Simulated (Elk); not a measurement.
# A spectrum of KBr on a coarse and a fine mesh

KBr (space group Fm3̄m, No. 225); a = 6.600 Å. Two runs with PBEsol in Elk differ in the mesh of k-points alone. The plot shows ε₂, with Lorentzian lines of 0.20 eV full width.

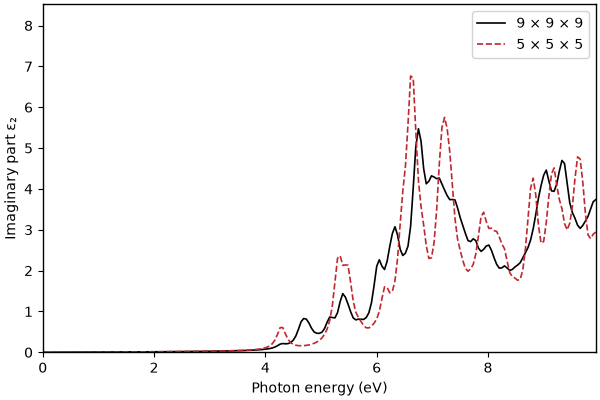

The two curves differ by up to 54 % of the tallest peak. The coarse mesh has peaks at 5.3, 6.6 and 9.6 eV where the fine one gives less than two thirds of the height. With few points each transition shows as a line of its own, so such peaks belong largely to the sampling, not to the crystal. The finer curve still shows ripples too, so it isn't settled either. The dielectric constant ε∞ is less sensitive: 2.83 on the coarse mesh and 2.82 on the fine one.

Values given without a source come from calculations.

Wall times in the study that this comes from, which may hold more runs than are used here (Elk, PBEsol, LAPW, KBr, 2 atoms), all on 4 threads of Arm Neoverse N1, shared host:

| run | k-mesh | wall time |
| --- | --- | --- |
| SCF | 9×9×9 | 14 s |
| independent-particle spectrum | 9×9×9 | 1.4 s |
| SCF | 5×5×5 | 5.3 s |
| independent-particle spectrum | 5×5×5 | 0.47 s |

Each time is that of one step. Some steps read the files of earlier runs, which need not all be listed here.
